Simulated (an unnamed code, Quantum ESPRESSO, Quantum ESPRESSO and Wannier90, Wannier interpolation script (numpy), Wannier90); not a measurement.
## SnSb: spin Hall conductivity from Wannier functions

Wanted: a Wannier model of SnSb with spin–orbit coupling and its spin Hall conductivity.

Method: PBE, plane waves, spinors with spin–orbit coupling; Wannier interpolation, in Quantum ESPRESSO and Wannier90.

**1. The structure**

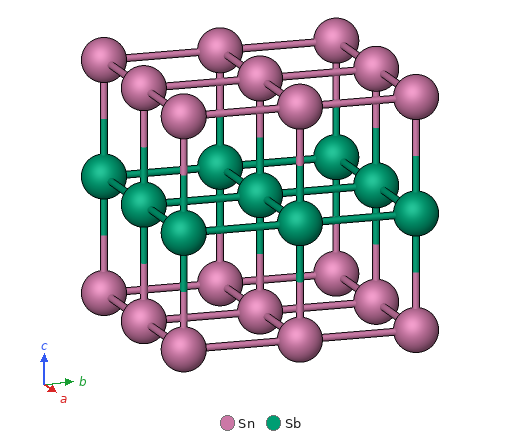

Start, viewed slightly off an axis; tin pink, antimony teal. 2×2×1 cells are drawn. Some periodic images of atoms are drawn too.

The cell is taken from the Materials Project. The cell comes from a database of computed structures and need not be a phase that has been made.

**2. Self-consistent run**

Without spin–orbit coupling the spin Hall conductivity of a non-magnetic crystal vanishes, so the run uses two-component states. It also sets the energy scale for the windows of the Wannier step.

The input, scf.in:

```
&control
  calculation = 'scf', prefix = 'w', outdir = './tmp', pseudo_dir = './pseudo'
/
&system
  ibrav = 0, nat = 2, ntyp = 2
  ecutwfc = 68
  occupations = 'smearing', smearing = 'fd', degauss = 0.003675
  nbnd = 39
  noncolin = .true., lspinorb = .true.
/
&electrons
  conv_thr = 1e-09, mixing_beta = 0.4, mixing_mode = 'plain', electron_maxstep = 100
/
CELL_PARAMETERS angstrom
 3.09984644 0.00000000 0.00000000
 0.00000000 3.09984644 0.00000000
 0.00000000 0.00000000 6.06215699
ATOMIC_SPECIES
 Sn 1.0 Sn.upf
 Sb 1.0 Sb.upf
ATOMIC_POSITIONS crystal
 Sn 0.00000000 0.00000000 0.00000000
 Sb 0.00000000 0.00000000 0.50000000
K_POINTS automatic
 7 7 4 0 0 0
```

The run is started by

```
> OMP_NUM_THREADS=1 mpirun -n 2 pw.x -nk 2 -in scf.in > scf.out
```

The log of the run:

```text
[excerpt: banner, timings and solver notes left out]
Program PWSCF v.7.5 starts
     bravais-lattice index     =            0
     lattice parameter (alat)  =       5.8579  a.u.
     unit-cell volume          =     393.1010 (a.u.)^3
     number of atoms/cell      =            2
     number of atomic types    =            2
     number of electrons       =        29.00
     number of Kohn-Sham states=           39
     kinetic-energy cutoff     =      68.0000  Ry
     charge density cutoff     =     272.0000  Ry
     scf convergence threshold =      1.0E-09
     mixing beta               =       0.4000
     number of iterations used =            8  plain     mixing
     Exchange-correlation= PBE
                           (   1   4   3   4   0   0   0)
     Non magnetic calculation with spin-orbit
     celldm(1)=   5.857861  celldm(2)=   0.000000  celldm(3)=   0.000000
     celldm(4)=   0.000000  celldm(5)=   0.000000  celldm(6)=   0.000000
     crystal axes: (cart. coord. in units of alat)
               a(1) = (   1.000000   0.000000   0.000000 )
               a(2) = (   0.000000   1.000000   0.000000 )
               a(3) = (   0.000000   0.000000   1.955631 )
     reciprocal axes: (cart. coord. in units 2 pi/alat)
               b(1) = (  1.000000  0.000000  0.000000 )
               b(2) = (  0.000000  1.000000  0.000000 )
               b(3) = (  0.000000  0.000000  0.511344 )
     PseudoPot. # 1 for Sn read from file:
     ./pseudo/Sn.upf
     Pseudo is Norm-conserving + core correction, Zval = 14.0
     Generated using ONCVPSP code by D. R. Hamann
     PseudoPot. # 2 for Sb read from file:
     ./pseudo/Sb.upf
     Pseudo is Norm-conserving + core correction, Zval = 15.0
     Generated using ONCVPSP code by D. R. Hamann
     atomic species   valence    mass     pseudopotential
     Sn               14.00     1.00000     Sn( 1.00)
     Sb               15.00     1.00000     Sb( 1.00)
     16 Sym. Ops., with inversion, found
   Cartesian axes
     site n.     atom                  positions (alat units)
         1        Sn     tau(   1) = (   0.0000000   0.0000000   0.0000000  )
         2        Sb     tau(   2) = (   0.0000000   0.0000000   0.9778157  )
     number of k points=    30  Fermi-Dirac smearing, width (Ry)=  0.0037
                       cart. coord. in units 2pi/alat
        k(    1) = (   0.0000000   0.0000000   0.0000000), wk =   0.0051020
        k(    2) = (   0.0000000   0.0000000   0.1278360), wk =   0.0102041
[... cut ...]
   -18.0558 -18.0558 -11.7007 -11.7007 -11.6808 -11.6808 -10.6956 -10.6956
   -10.6526 -10.6526 -10.5900 -10.5900   2.2977   2.2977   4.2638   4.2638
     7.0651   7.0651   8.3004   8.3004  10.4414  10.4414  11.5874  11.5874
    13.0192  13.0192  13.2644  13.2644  16.0490  16.0490  16.8045
          k = 0.4286 0.4286 0.0000 (  3717 PWs)   bands (ev):
   -19.3266 -19.3266 -19.3202 -19.3202 -18.1217 -18.1217 -18.0742 -18.0742
   -18.0385 -18.0385 -11.6944 -11.6944 -11.6804 -11.6804 -10.7153 -10.7153
   -10.6348 -10.6348 -10.5504 -10.5504   3.1416   3.1416   7.1886   7.1886
     7.2960   7.2960   7.7533   7.7533   8.9838   8.9838  10.1254  10.1254
    10.8121  10.8121  13.4278  13.4278  15.3699  15.3699  15.8049
          k = 0.4286 0.4286 0.1278 (  3712 PWs)   bands (ev):
   -19.3262 -19.3262 -19.3202 -19.3202 -18.1215 -18.1215 -18.0736 -18.0736
   -18.0384 -18.0384 -11.6953 -11.6953 -11.6805 -11.6805 -10.7156 -10.7156
   -10.6359 -10.6359 -10.5505 -10.5505   3.2758   3.2758   6.2222   6.2222
     7.4644   7.4644   7.9245   7.9245   9.4997   9.4997   9.9598   9.9598
    11.1929  11.1929  13.6308  13.6308  15.4382  15.4382  16.5718
          k = 0.4286 0.4286-0.2557 (  3700 PWs)   bands (ev):
   -19.3256 -19.3256 -19.3200 -19.3200 -18.1213 -18.1213 -18.0728 -18.0728
   -18.0383 -18.0383 -11.6962 -11.6962 -11.6806 -11.6806 -10.7159 -10.7159
   -10.6370 -10.6370 -10.5506 -10.5506   3.4503   3.4503   5.5812   5.5812
     7.7073   7.7073   8.1837   8.1837   9.1028   9.1028   9.5463   9.5463
    13.5379  13.5380  14.0057  14.0058  14.3399  14.3400  14.7082
     the Fermi energy is    10.3433 ev
!    total energy              =    -339.37906156 Ry
     estimated scf accuracy    <          5.4E-11 Ry
     smearing contrib. (-TS)   =      -0.00063358 Ry
     internal energy E=F+TS    =    -339.37842797 Ry
     The total energy is F=E-TS. E is the sum of the following terms:
     one-electron contribution =    -124.01962226 Ry
     hartree contribution      =      79.37279841 Ry
     xc contribution           =     -89.49324836 Ry
     ewald contribution        =    -205.23835576 Ry
     convergence has been achieved in   9 iterations
     XML data file, charge density, pseudopotentials, collected wavefunctions
     Called by init_run:
     Called by electrons:
     Called by c_bands:
     Called by *egterg:
     Called by h_psi:
                                        0.00s GPU  (     652 calls)
     General routines
     Parallel routines
=------------------------------------------------------------------------------=
   JOB DONE.
=------------------------------------------------------------------------------=
=------------------------------------------------------------------------------=
   JOB DONE.
=------------------------------------------------------------------------------=
```

It took 47 s on 2 MPI ranks of Arm Neoverse V2, shared host.

This step gave:

```
Fermi energy : 10.34 eV
```

The run, held to time reversal, converged; its Fermi energy lies at 10.34 eV on this program's zero.

**3. States along a path**

A path that lies mostly off the mesh serves as the test of the interpolation.

The input, bands.in:

```
&control
  calculation = 'bands', prefix = 'w', outdir = './tmp', pseudo_dir = './pseudo', verbosity = 'low'
/
&system
  ibrav = 0, nat = 2, ntyp = 2
  ecutwfc = 68
  occupations = 'smearing', smearing = 'fd', degauss = 0.003675
  nbnd = 39
  noncolin = .true., lspinorb = .true.
/
&electrons
  conv_thr = 1e-09, mixing_beta = 0.4, mixing_mode = 'plain', electron_maxstep = 100, diago_full_acc = .true.
/
CELL_PARAMETERS angstrom
 3.09984644 0.00000000 0.00000000
 0.00000000 3.09984644 0.00000000
 0.00000000 0.00000000 6.06215699
ATOMIC_SPECIES
 Sn 1.0 Sn.upf
 Sb 1.0 Sb.upf
ATOMIC_POSITIONS crystal
 Sn 0.00000000 0.00000000 0.00000000
 Sb 0.00000000 0.00000000 0.50000000
K_POINTS crystal_b
6
 0.00000000 0.00000000 0.00000000 10
 0.00000000 0.50000000 0.00000000 10
 0.50000000 0.50000000 0.00000000 10
 0.00000000 0.00000000 0.00000000 10
 0.00000000 0.00000000 0.50000000 10
 0.00000000 0.50000000 0.50000000 10
```

The run is started by

```
> OMP_NUM_THREADS=1 mpirun -n 2 pw.x -nk 2 -in bands.in > bands.out
```

The log of the run:

```text
[excerpt: banner, timings and solver notes left out]
[banner, memory and clock lines left out]
     bravais-lattice index     =            0
     lattice parameter (alat)  =       5.8579  a.u.
     unit-cell volume          =     393.1010 (a.u.)^3
     number of atoms/cell      =            2
     number of atomic types    =            2
     number of electrons       =        29.00
     number of Kohn-Sham states=           39
     kinetic-energy cutoff     =      68.0000  Ry
     charge density cutoff     =     272.0000  Ry
     Exchange-correlation= PBE
[...]
16.2754  16.2754  16.4166  16.4166  16.6602  16.6602  18.7237
          k = 0.0000 0.5000 0.2557 (  3732 PWs)   bands (ev):
   -19.3524 -19.3524 -19.3170 -19.3170 -18.1331 -18.1331 -18.0879 -18.0879
   -18.0538 -18.0538 -11.7352 -11.7352 -11.6751 -11.6751 -10.7286 -10.7286
   -10.6509 -10.6509 -10.5901 -10.5901   1.3727   1.3727   3.3632   3.3632
     5.6329   5.6329   6.6699   6.6699  11.3841  11.3841  12.1526  12.1526
    16.1158  16.1158  16.3346  16.3346  16.6205  16.6205  18.8249
     XML data file, pseudopotentials, collected wavefunctions
                                        0.00s GPU  (    1171 calls)
                                        0.00s GPU  (    1171 calls)
```

Wall time 59 s (2 MPI ranks).

**4. States on the Wannier mesh**

This interface needs every point of a uniform mesh, without symmetry, and many empty states for the outer window.

The input, nscf.in:

```
&control
  calculation = 'nscf', prefix = 'w', outdir = './tmp', pseudo_dir = './pseudo', verbosity = 'low'
/
&system
  ibrav = 0, nat = 2, ntyp = 2
  ecutwfc = 68
  occupations = 'smearing', smearing = 'fd', degauss = 0.003675
  nbnd = 46
  noncolin = .true., lspinorb = .true.
  nosym = .true., noinv = .true.
/
&electrons
  conv_thr = 1e-09, mixing_beta = 0.4, mixing_mode = 'plain', electron_maxstep = 100, diago_full_acc = .true.
/
CELL_PARAMETERS angstrom
 3.09984644 0.00000000 0.00000000
 0.00000000 3.09984644 0.00000000
 0.00000000 0.00000000 6.06215699
ATOMIC_SPECIES
 Sn 1.0 Sn.upf
 Sb 1.0 Sb.upf
ATOMIC_POSITIONS crystal
 Sn 0.00000000 0.00000000 0.00000000
 Sb 0.00000000 0.00000000 0.50000000
K_POINTS crystal
75
 0.0000000000 0.0000000000 0.0000000000 0.01333333
 0.0000000000 0.0000000000 0.3333333333 0.01333333
 0.0000000000 0.0000000000 0.6666666667 0.01333333
 ... (the rest of the uniform mesh)
```

The run is started by

```
> OMP_NUM_THREADS=1 mpirun -n 2 pw.x -nk 2 -in nscf.in > nscf.out
```

The log of the run:

```text
[excerpt: banner, timings and solver notes left out]
[banner, memory and clock lines left out]
     bravais-lattice index     =            0
     lattice parameter (alat)  =       5.8579  a.u.
     unit-cell volume          =     393.1010 (a.u.)^3
     number of atoms/cell      =            2
     number of atomic types    =            2
     number of electrons       =        29.00
     number of Kohn-Sham states=           46
     kinetic-energy cutoff     =      68.0000  Ry
     charge density cutoff     =     272.0000  Ry
[...]
-18.0794 -18.0794 -11.7154 -11.7154 -11.7013 -11.7013 -10.6975 -10.6975
   -10.6759 -10.6759 -10.6293 -10.6293  -0.0718  -0.0718   2.0732   2.0732
     8.4999   8.4999  10.5551  10.5551  11.1411  11.1411  12.4704  12.4704
    12.7416  12.7416  13.3914  13.3914  19.2258  19.2258  19.8182  19.8182
    21.4939  21.4939  22.8807  22.8807  23.2734  23.2734
     the Fermi energy is    10.2424 ev
     (compare with:    10.3433 eV, computed in scf)
     XML data file, pseudopotentials, collected wavefunctions
                                        0.00s GPU  (    2092 calls)
                                        0.00s GPU  (    2092 calls)
```

Wall time 2.4 min (2 MPI ranks); 4.7 min of CPU time.

**5. The interface to Wannier90**

Overlaps between neighbouring points give spreads and the position operator; the spin matrices serve the spin current.

The input, pw2wan.in:

```
&inputpp
  outdir = './tmp', prefix = 'w', seedname = 'w'
  write_mmn = .true., write_amn = .true., write_spn = .true., spn_formatted = .true.
/
```

The run is started by

```
> OMP_NUM_THREADS=1 mpirun -n 2 pw2wannier90.x -in pw2wan.in > pw2wannier90.out
```

The log of the run:

```text
[excerpt: banner, timings and solver notes left out]
[banner, memory and clock lines left out]
     Reading nscf_save data
     ./tmp/w.save/
     IMPORTANT: XC functional enforced from input :
     Exchange-correlation= PBE
                           (   1   4   3   4   0   0   0)
     Any further DFT definition will be discarded
     Please, verify this is what you really want
     Reading collected, re-writing distributed wavefunctions
      Spin CASE ( non-collinear )
  Wannier mode is: standalone
  -----------------
  *** Reading nnkp
  -----------------
[...]
0.000000    0.000000    0.000000  1  1  1    1.000000
[... cut ...]
  *** Compute  A projections
  Number of local k points =       75
  AMN calculated
  ---------------
  *** Compute  M
  ---------------
  Number of local k points =       75
  MMN calculated
  ------------------
  *** Compute  Spin
  ------------------
  Number of local k points =       75
  SPIN calculated
  *** Orbital terms are not computed
  *** SHC terms are not computed
  ----------------
  *** Write bands
  ----------------
  *** Plot info is not printed
  *** Parity info is not printed
  ------------
  *** Stop pp
  ------------
     Internal routines:
     Internal routines:
```

Elapsed: 24 s, on 2 MPI ranks; 48 s of CPU time.

**6. Wannier90**

The subspace is chosen for smoothness across the zone with the frozen states kept; with no localisation steps the functions are the projections of the trial orbitals on that subspace.

The input, w.win:

```
num_wann = 16
num_bands = 26
exclude_bands = 1-20
dis_win_max = 19.28
dis_froz_max = 13.29
dis_num_iter = 100
dis_conv_tol = 1e-7
dis_mix_ratio = 0.8
num_iter = 0
conv_tol = 1e-6
conv_window = 4
num_print_cycles = 50
guiding_centres = true
spinors = true
spn_formatted = true
write_u_matrices = true
begin projections
f=0.000000,0.000000,0.000000:s;p
f=0.000000,0.000000,0.500000:s;p
end projections
begin unit_cell_cart
ang
 3.09984644 0.00000000 0.00000000
 0.00000000 3.09984644 0.00000000
 0.00000000 0.00000000 6.06215699
end unit_cell_cart
begin atoms_frac
Sn 0.00000000 0.00000000 0.00000000
Sb 0.00000000 0.00000000 0.50000000
end atoms_frac
mp_grid = 5 5 3
begin kpoints
 0.0000000000 0.0000000000 0.0000000000
 0.0000000000 0.0000000000 0.3333333333
 0.0000000000 0.0000000000 0.6666666667
 ... (the rest of the uniform mesh)
end kpoints
```

The run is started by

```
> OMP_NUM_THREADS=1 mpirun -n 2 wannier90.x w > wannier90.out
```

The log of the run:

```text
[excerpt: banners, tables of k-points and intermediate centres left out]
                                    SYSTEM
                                    ------
                              Lattice Vectors (Ang)
                    a_1     3.099846   0.000000   0.000000
                    a_2     0.000000   3.099846   0.000000
                    a_3     0.000000   0.000000   6.062157
                   Unit Cell Volume:      58.25156  (Ang^3)
                        Reciprocal-Space Vectors (Ang^-1)
                    b_1     2.026934   0.000000   0.000000
                    b_2     0.000000   2.026934   0.000000
                    b_3     0.000000   0.000000   1.036460
 *----------------------------------------------------------------------------*
 |   Site       Fractional Coordinate          Cartesian Coordinate (Ang)     |
 +----------------------------------------------------------------------------+
 | sn   1   0.00000   0.00000   0.00000   |    0.00000   0.00000   0.00000    |
 | sb   1   0.00000   0.00000   0.50000   |    0.00000   0.00000   3.03108    |
 *----------------------------------------------------------------------------*
                                ------------
                                K-POINT GRID
                                ------------
             Grid size =  5 x  5 x  3      Total points =   75
 *---------------------------------- MAIN ------------------------------------*
 |  Number of Wannier Functions               :                16             |
 |  Number of Objective Wannier Functions     :                16             |
 |  Number of input Bloch states              :                26             |
[... cut ...]
                   ------------------------------------------
 +---------------------------------------------------------------------+<-- DIS
 |  Iter     Omega_I(i-1)      Omega_I(i)      Delta (frac.)    Time   |<-- DIS
 +---------------------------------------------------------------------+<-- DIS
[... further iterations ...]
             <<<      Delta < 1.000E-07  over  3 iterations     >>>
             <<< Disentanglement convergence criteria satisfied >>>
        Final Omega_I    28.31521907 (Ang^2)
 +----------------------------------------------------------------------------+
 Writing checkpoint file w.chk... done
 *------------------------------- WANNIERISE ---------------------------------*
[... further iterations ...]
 | Iter  Delta Spread     RMS Gradient      Spread (Ang^2)  |<-- CONV
 +--------------------------------------------------------------------+<-- CONV
 Initial State
      0     0.444E+02     0.0000000000       44.4324156254  <-- CONV
 Final State
  WF centre and spread    1  ( -0.000000, -0.000000,  0.000000 )     1.79082244
  WF centre and spread    2  (  0.000000,  0.000000,  0.000000 )     1.79082245
  WF centre and spread    3  ( -0.000000,  0.000000,  0.000000 )     2.85436972
  WF centre and spread    4  ( -0.000000,  0.000000,  0.000000 )     2.85436970
  WF centre and spread    5  ( -0.000000, -0.103328, -0.000000 )     4.19116855
  WF centre and spread    6  (  0.000000, -0.103328,  0.000000 )     4.19116854
  WF centre and spread    7  (  0.103328,  0.000000,  0.000000 )     4.19116854
  WF centre and spread    8  ( -0.103328,  0.000000,  0.000000 )     4.19116854
  WF centre and spread    9  ( -0.000000,  0.000000,  3.031078 )     1.54342801
  WF centre and spread   10  (  0.000000, -0.000000,  3.031078 )     1.54342801
  WF centre and spread   11  ( -0.000000, -0.000000,  3.031078 )     2.51017393
  WF centre and spread   12  ( -0.000000,  0.000000,  3.031079 )     2.51017393
  WF centre and spread   13  ( -0.000000,  0.000000,  3.031078 )     2.56753832
  WF centre and spread   14  (  0.000000, -0.000000,  3.031078 )     2.56753832
  WF centre and spread   15  (  0.000000, -0.000000,  3.031078 )     2.56753832
  WF centre and spread   16  ( -0.000000, -0.000000,  3.031078 )     2.56753832
  Sum of centres and spreads ( -0.000000, -0.206656, 24.248628 )    44.43241561
         Spreads (Ang^2)       Omega I      =    28.315219067
        ================       Omega D      =     3.163974757
                               Omega OD     =    12.953221801
    Final Spread (Ang^2)       Omega Total  =    44.432415625
 Writing checkpoint file w.chk... done
 *---------------------------------------------------------------------------*
 |                               PLOTTING                                    |
 *---------------------------------------------------------------------------*
 All done: wannier90 exiting
```

Read from the output:

- gauge-invariant spread: 28.32 Å²
- diagonal spread: 3.164 Å²
- off-diagonal spread: 12.95 Å²
- total spread: 44.43 Å²

(Part 1 of 2 ends here.)

[Logs and program files are shortened in this print: banners, set-up blocks, solver, clock and traceback lines can be left out without a mark of their own.]

[Logs are printed without paths, hosts, clocks, repeated set-up lines and the standing remarks that a program may print on its own settings, such as how far it seeks lower states.]

[Hosts, paths, dates, database ids (printed as entryN), source tags and the programs' standing remarks are cut or masked in the printed files.]

[Where a cell is said to come from a database of computed structures, the database is the Materials Project.]

[Lattice constants of own cells that a recipe calls measured were typed without a cited source.]
